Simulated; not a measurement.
# V_P(1) in CdP₂: formation energy and charge states

A P vacancy (V_P(1)) in CdP₂ (Pna2₁), in a supercell of 72 atoms. The energies are PBEsol results of an electronic-structure code. The number in brackets tells inequivalent sites apart, in the order of the run's input. Zero on the horizontal axis is the valence edge.

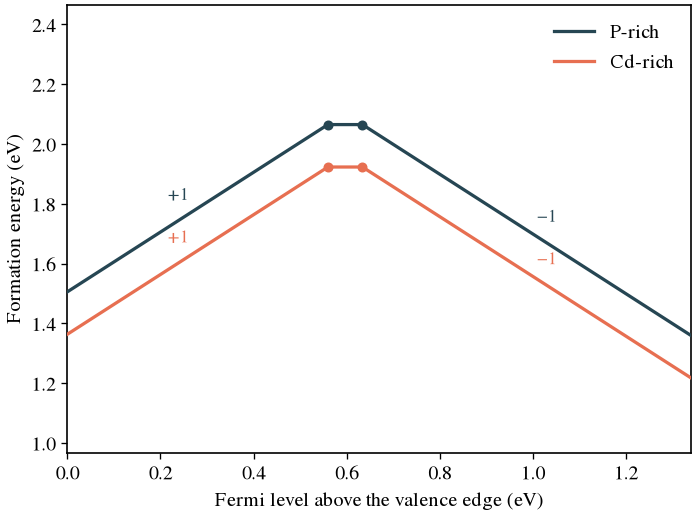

As the Fermi level rises through the gap, the lowest state goes +1 → 0 → −1. The transition levels are ε(+1/0) = 0.56 eV and ε(0/−1) = 0.63 eV above the valence edge. The range of 0 is narrower than the shift that the finite-size corrections give these levels, so it is uncertain. Going from P-rich to Cd-rich conditions lowers all formation energies by 0.14 eV and leaves the transition levels where they are. Compounds other than the host aren't considered in these limits. Charge states from +3 to −1 were run. In charge states +3 and +2 carriers would sit in a band of the host, so they are left out. Charged states carry corrections for the periodic images and the potential's zero, of up to 0.26 eV. The gap of 1.34 eV is that of PBEsol, which is as a rule too small; with a hybrid functional levels can move by several tenths of an eV too. Whether CdP₂ takes this structure at room conditions isn't tested here.

Unless a measurement is named, the values are calculated.

Wall times in the study that this comes from, which may hold more runs than are used here, on shared hosts:

| run | level | formula | atoms | charge | k-mesh | cutoff | hardware | wall time |
| --- | --- | --- | --- | --- | --- | --- | --- | --- |
| DFPT phonons | PBEsol | CdP2 | 12 | 0 | 3×5×5 | 420 eV | 32 threads of Arm Neoverse V2 | 78 s |
| relaxation of atoms | PBEsol | Cd24P47 | 71 | -1 | 1×1×1 | 420 eV | 1 × NVIDIA GB200 with 32 threads of Arm Neoverse V2 | 7.7 s |
| relaxation of atoms | PBEsol, spin-polarised | Cd24P47 | 71 | 0 | 1×1×1 | 420 eV | 1 × NVIDIA GB200 with 32 threads of Arm Neoverse V2 | 6.6 s |
| relaxation of atoms | PBEsol | Cd24P47 | 71 | +1 | 1×1×1 | 420 eV | 1 × NVIDIA GB200 with 32 threads of Arm Neoverse V2 | 6.3 s |
| relaxation of atoms | PBEsol, spin-polarised | Cd24P47 | 71 | +2 | 1×1×1 | 420 eV | 1 × NVIDIA GB200 with 32 threads of Arm Neoverse V2 | 9.2 s |
| relaxation of atoms | PBEsol | Cd24P47 | 71 | +3 | 1×1×1 | 420 eV | 1 × NVIDIA GB200 with 32 threads of Arm Neoverse V2 | 7.1 s |
| relaxation of atoms and bands | PBEsol | CdP2 | 24 | 0 | 1×1×3 | 420 eV | 32 threads of Arm Neoverse V2 | 99 s |
| place-levels (post-processing) | PBEsol | Cd24P47 | 71 | 0 | – | – | 32 threads of Arm Neoverse V2 | 0.15 s |

Each time is that of one step. Some steps read the files of earlier runs, which need not all be listed here.
